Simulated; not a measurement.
**CH3FNP: one molecule under many settings**

How do the results and run time of CH3FNP respond when the settings are drawn wide?

Method: the settings change from run to run; program: unnamed code, Gaussian basis.

## 1. The molecule

The structure was relaxed beforehand with PBE0-D4 in a triple-zeta def2 set.

SMILES `F/C=N/P`, 7 atoms, charge 0, spin multiplicity 1.

Atoms are counted from 1 here; the program's logs count them from 0.

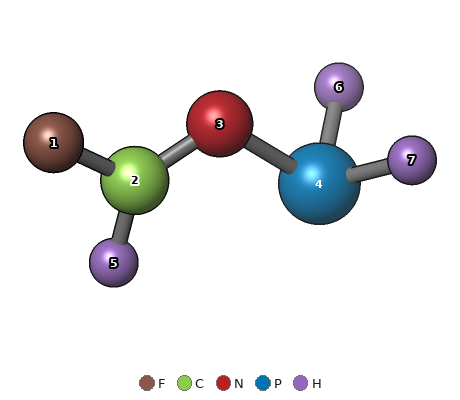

The geometry (fluorine brown, carbon green, nitrogen red, phosphorus blue, hydrogen purple); atoms are numbered from 1 in the order of the file.

Geometry (Å):

```mol
CH3FNP
  3D, bonds by distance, orders not assigned

  7  6  0  0  0  0  0  0  0  0999 V2000
   -0.8709   -2.2865    0.2865 F   0  0
   -0.1526   -1.1739    0.3790 C   0  0
   -0.4438   -0.1772   -0.3043 N   0  0
    0.5835    1.2119   -0.0817 P   0  0
    0.6595   -1.3010    1.1011 H   0  0
    0.7529    1.4983   -1.4626 H   0  0
   -0.4672    2.1604    0.0361 H   0  0
  1  2  8  0
  2  3  8  0
  3  4  8  0
  2  5  8  0
  4  6  8  0
  4  7  8  0
M  END
```

## 2. B2GP-PLYP/cc-pVTZ-DK

Set apart from the defaults: atoms shaken by 0.08 Å, the search for lower states set to off.

in.yaml

```yaml
crystal:
  periodic: [false, false, false]
  atoms:
    - {symbol: F, position_ang: [-0.849621, -2.331876, 0.222808]}
    - {symbol: C, position_ang: [-0.017899, -1.130873, 0.387363]}
    - {symbol: N, position_ang: [-0.481272, -0.242024, -0.168042]}
    - {symbol: P, position_ang: [0.653591, 1.182262, -0.001874]}
    - {symbol: H, position_ang: [0.612333, -1.200947, 1.025104]}
    - {symbol: H, position_ang: [0.759392, 1.391926, -1.567907]}
    - {symbol: H, position_ang: [-0.492831, 2.200103, 0.144162]}
basis:
  gaussian: {orbitals: cc-pVTZ-DK}
hamiltonian: {xc: {name: B2GP-PLYP}}
scf: {lower_state_search: off}
```

Command:

```bash
> dft run in.yaml --threads 2 --pin off --events-out ev --progress --plain --max-ram 4352MiB
```

Log:

```text
Functional definition: B2GP-PLYP
  name "B2GP-PLYP"
  cite "Karton, Tarnopolsky, Lamère, Schatz & Martin, J. Phys. Chem. A 112, 12868 (2008) doi:10.1021/jp801805p"
  cite "Becke, Phys. Rev. A 38, 3098 (1988) doi:10.1103/PhysRevA.38.3098"
  cite "Lee, Yang & Parr, Phys. Rev. B 37, 785 (1988) doi:10.1103/PhysRevB.37.785"
  parameter a = 0.65
  parameter c = 0.36
  exchange = (1 - a)*b88_x + a*exact_x
  correlation = (1 - c)*lyp_c + c*(mp2_os + mp2_ss)
these checks for a lower state are left out or cut short: stability, starts, cluster_reference, orbital_swaps, neighbouring_geometries, increment
966 factors; integrals over basis functions are off by at most 1.3e-3 eV
mean field evaluation 1: about -14586.1202 eV, gradient 3.9e1 eV
mean field evaluation 2: about -14586.3033 eV, gradient 3.9e1 eV
mean field evaluation 4: about -14589.0787 eV, gradient 3.7e0 eV
mean field evaluation 8: about -14589.1189 eV, gradient 4.0e-1 eV
mean field evaluation 16: about -14589.1195 eV, gradient 2.0e-4 eV
mean field -14589.11945746 eV, -536.1402512013 hartree, gradient 4.6e-6 eV, S^2 0.000000; 0 other end points of the search recorded, 0 dependent functions left out
8 core orbitals not correlated: weight in the atoms' cores, before any rotation towards them, 1.000 or more for the frozen orbitals, at most 0.000 for the correlated occupied ones
reference -14589.11956304 eV, -536.1402550814 hartree; 12, 12 occupied and 146, 146 virtual orbitals, 966 factors
second order -23.84901768 eV of doubles, -0.00000000 eV of singles
Total energy: -14597.70520941 eV, -536.4557717658 hartree
Relativity: scalar
Checks for a lower state left out: stability, starts, cluster_reference, orbital_swaps, neighbouring_geometries, increment
```

Wall time 1.6 s (2 threads of INTEL XEON PLATINUM 8581C at 2.30GHz, shared host).

## 3. wB97X/6-31G*

This run has multiplicity 3, high accuracy.

in.yaml

```yaml
crystal:
  periodic: [false, false, false]
  atoms:
    - {symbol: F, position_ang: [-0.870874, -2.286492, 0.286523]}
    - {symbol: C, position_ang: [-0.152608, -1.173912, 0.379049]}
    - {symbol: N, position_ang: [-0.443825, -0.177221, -0.304342]}
    - {symbol: P, position_ang: [0.583493, 1.211897, -0.081704]}
    - {symbol: H, position_ang: [0.659453, -1.300993, 1.101121]}
    - {symbol: H, position_ang: [0.752884, 1.498277, -1.462588]}
    - {symbol: H, position_ang: [-0.467223, 2.160443, 0.036142]}
basis:
  gaussian: {orbitals: "6-31G*"}
magnetization: {spin_polarized: true, initial_magnetization: 2}
hamiltonian: {xc: {name: wB97X}}
accuracy: high
output: {forces: true}
```

The command is unchanged.

Log:

```text
Functional definition: wB97X
  name "wB97X"
  cite "Chai & Head-Gordon, J. Chem. Phys. 128, 084106 (2008) doi:10.1063/1.2834918"
  cite "Becke, J. Chem. Phys. 107, 8554 (1997) doi:10.1063/1.475007"
  parameter omega = 0.3/bohr
  parameter cx = 0.157706
  parameter cx1 = 0.726479
  parameter cx2 = 1.04760
  parameter cx3 = -5.70635
  parameter cx4 = 13.2794
  parameter css1 = -4.33879
  parameter css2 = 18.2308
  parameter css3 = -31.7430
  parameter css4 = 17.2901
  parameter cos1 = 2.37031
  parameter cos2 = -11.3995
  parameter cos3 = 6.58405
  parameter cos4 = -3.78132
  # The coefficients of nought are those of the uniform gas.
  exchange = spin_sum(e_x_unif_sr(omega)*poly(b97_u_x, 1 - cx, cx1, cx2, cx3, cx4)) + cx*exact_x_sr(omega)
      + exact_x_lr(omega)
  correlation = spin_sum(e_c_pw_same_spin*poly(b97_u_same, 1, css1, css2, css3, css4))
      + integral(e_c_pw_opposite_spin*poly(b97_u_opposite, 1, cos1, cos2, cos3, cos4))
1510 factors; integrals over basis functions are off by at most 3.9e-9 eV
298 factors; integrals over basis functions are off by at most 2.0e-9 eV
mean field evaluation 1: about -14567.9909 eV, gradient 3.2e1 eV
mean field evaluation 2: about -14562.9103 eV, gradient 4.7e1 eV
mean field evaluation 4: about -14573.2192 eV, gradient 3.4e0 eV
mean field evaluation 8: about -14573.5100 eV, gradient 5.0e-1 eV
mean field evaluation 16: about -14573.5230 eV, gradient 2.1e-3 eV
mean field evaluation 32: about -14573.5230 eV, gradient 2.0e-5 eV
mean field -14573.52299721 eV, -535.5670918586 hartree, gradient 8.2e-8 eV, S^2 2.012962; 4 other end points of the search recorded, 0 dependent functions left out
the calculation of the forces begins
reference -14573.52299530 eV, -535.5670917885 hartree; 21, 19 occupied and 49, 51 virtual orbitals, 1510 factors
Total energy: -14573.52299530 eV, -535.5670917885 hartree
Atom 0 at    -0.870874    -2.286492     0.286523 Å, force    -1.307771    -1.439803    -0.428720 eV/Å
Atom 1 at    -0.152608    -1.173912     0.379049 Å, force     2.505421    -7.932253     5.602784 eV/Å
Atom 2 at    -0.443825    -0.177221    -0.304342 Å, force     0.928270     9.131869    -3.328009 eV/Å
Atom 3 at     0.583493     1.211897    -0.081704 Å, force    -2.898596    -0.940125    -1.947449 eV/Å
Atom 4 at     0.659453    -1.300993     1.101121 Å, force    -0.166568     0.535977    -0.380916 eV/Å
Atom 5 at     0.752884     1.498277    -1.462588 Å, force     0.562565     0.270322     0.126356 eV/Å
Atom 6 at    -0.467223     2.160443     0.036142 Å, force     0.376679     0.374013     0.355953 eV/Å
Dipole moment:     0.340442     0.677016    -0.021764 e Å
```

Wall time 19 s (2 threads of INTEL XEON PLATINUM 8581C at 2.30GHz, shared host); peak memory 0.65 GiB.

Largest force 10.029 eV/Å, dipole 3.64 D, ⟨S²⟩ 2.013.

## 4. B2PLYP/STO-3G

Options: a point charge of 0.50 e beside it.

Changes to in.yaml since step 3:

```diff
@@ -11,6 +11,4 @@
 basis:
-  gaussian: {orbitals: "6-31G*"}
-magnetization: {spin_polarized: true, initial_magnetization: 2}
-hamiltonian: {xc: {name: wB97X}}
-accuracy: high
+  gaussian: {orbitals: STO-3G, point_charges: [{charge: 0.50, position_ang: [4.859, 0.255, 0.844]}]}
+hamiltonian: {xc: {name: B2PLYP}}
 output: {forces: true}
```

Launched as before.

Log:

```text
Functional definition: B2PLYP
  name "B2PLYP"
  cite "Grimme, J. Chem. Phys. 124, 034108 (2006) doi:10.1063/1.2148954"
  cite "Becke, Phys. Rev. A 38, 3098 (1988) doi:10.1103/PhysRevA.38.3098"
  cite "Lee, Yang & Parr, Phys. Rev. B 37, 785 (1988) doi:10.1103/PhysRevB.37.785"
  parameter a = 0.53
  parameter c = 0.27
  exchange = (1 - a)*b88_x + a*exact_x
  correlation = (1 - c)*lyp_c + c*(mp2_os + mp2_ss)
353 factors; integrals over basis functions are off by at most 2.8e-5 eV
mean field evaluation 1: about -14387.4301 eV, gradient 2.9e1 eV
mean field evaluation 2: about -14387.4751 eV, gradient 2.9e1 eV
mean field evaluation 4: about -14389.9916 eV, gradient 3.1e0 eV
mean field evaluation 8: about -14390.0268 eV, gradient 6.4e-2 eV
mean field -14390.02682811 eV, -528.8237320227 hartree, gradient 2.4e-6 eV, S^2 0.000000; 0 other end points of the search recorded, 0 dependent functions left out
8 core orbitals not correlated: weight in the atoms' cores, before any rotation towards them, 1.000 or more for the frozen orbitals, at most 0.000 for the correlated occupied ones
reference -14390.02691819 eV, -528.8237353329 hartree; 12, 12 occupied and 7, 7 virtual orbitals, 353 factors
second order -6.27290323 eV of doubles, -0.00000000 eV of singles
the calculation of the forces begins
mean field evaluation 16: about -14389.9714 eV, gradient 2.0e-1 eV
Total energy: -14391.72060206 eV, -528.8859770672 hartree
Atom 0 at    -0.870874    -2.286492     0.286523 Å, force    -1.316269    -2.062704    -0.161178 eV/Å
Atom 1 at    -0.152608    -1.173912     0.379049 Å, force     1.410915    -2.413687     2.239454 eV/Å
Atom 2 at    -0.443825    -0.177221    -0.304342 Å, force    -2.314326     2.820302    -3.187205 eV/Å
Atom 3 at     0.583493     1.211897    -0.081704 Å, force     1.272312     2.169278     0.107215 eV/Å
Atom 4 at     0.659453    -1.300993     1.101121 Å, force     0.926619    -0.006521     0.784502 eV/Å
Atom 5 at     0.752884     1.498277    -1.462588 Å, force    -0.161652    -0.176171     0.263922 eV/Å
Atom 6 at    -0.467223     2.160443     0.036142 Å, force     0.181474    -0.340589    -0.048315 eV/Å
Dipole moment:     0.204691     0.109985     0.142610 e Å
```

Run time: 0.65 s. Hardware: 2 threads of INTEL XEON PLATINUM 8581C at 2.30GHz, shared host.

Largest force 4.844 eV/Å, dipole 1.31 D.

## 5. MP2/def2-TZVPD

This run has correlated electrons set to outside_noble_gas.

Changes to in.yaml since step 4:

```diff
@@ -11,4 +11,5 @@
 basis:
-  gaussian: {orbitals: STO-3G, point_charges: [{charge: 0.50, position_ang: [4.859, 0.255, 0.844]}]}
-hamiltonian: {xc: {name: B2PLYP}}
+  gaussian: {orbitals: def2-TZVPD}
+hamiltonian: {xc: {name: HF}}
+correlation: {method: mp2, electrons: outside_noble_gas}
 output: {forces: true}
```

Launched as before.

Log:

```text
Functional definition: HF
  name "HF"
  cite "Fock, Z. Phys. 61, 126 (1930) doi:10.1007/BF01340294"
  parent pbe
  exchange = exact_x
  correlation = 0
1229 factors; integrals over basis functions are off by at most 8.5e-4 eV
mean field evaluation 1: about -14536.4613 eV, gradient 3.4e1 eV
mean field evaluation 2: about -14536.5732 eV, gradient 3.4e1 eV
mean field evaluation 4: about -14539.2455 eV, gradient 4.0e0 eV
mean field evaluation 8: about -14539.3184 eV, gradient 4.5e-1 eV
mean field evaluation 16: about -14539.3199 eV, gradient 2.4e-6 eV
mean field -14539.31985497 eV, -534.3101495652 hartree, gradient 2.4e-6 eV, S^2 0.000000; 0 other end points of the search recorded, 0 dependent functions left out
8 core orbitals not correlated: weight in the atoms' cores, before any rotation towards them, 1.000 or more for the frozen orbitals, at most 0.000 for the correlated occupied ones
reference -14539.31985497 eV, -534.3101495652 hartree; 12, 12 occupied and 164, 164 virtual orbitals, 1229 factors
second order -20.38886398 eV of doubles, -0.00000000 eV of singles
the calculation of the forces begins
Total energy: -14559.70871895 eV, -535.0594264963 hartree
Atom 0 at    -0.870874    -2.286492     0.286523 Å, force    -0.210570    -0.346719    -0.017381 eV/Å
Atom 1 at    -0.152608    -1.173912     0.379049 Å, force     0.435438    -0.257709     0.469656 eV/Å
Atom 2 at    -0.443825    -0.177221    -0.304342 Å, force    -0.333228     0.451478    -0.473388 eV/Å
Atom 3 at     0.583493     1.211897    -0.081704 Å, force    -0.004490     0.326314    -0.147540 eV/Å
Atom 4 at     0.659453    -1.300993     1.101121 Å, force    -0.024284    -0.000384    -0.019152 eV/Å
Atom 5 at     0.752884     1.498277    -1.462588 Å, force     0.012121    -0.055831     0.163472 eV/Å
Atom 6 at    -0.467223     2.160443     0.036142 Å, force     0.125013    -0.117148     0.024333 eV/Å
Dipole moment:     0.256992     0.139545     0.149159 e Å
```

It took 5.5 s on 2 threads of INTEL XEON PLATINUM 8581C at 2.30GHz, shared host; peak memory 0.56 GiB.

Largest force 0.734 eV/Å, dipole 1.58 D.

(Continued in part 2 of 2.)

Hardware used for the timed runs behind this: 2 threads of Intel Xeon Platinum 8581C. The machines were shared with other jobs. The program was a development build.
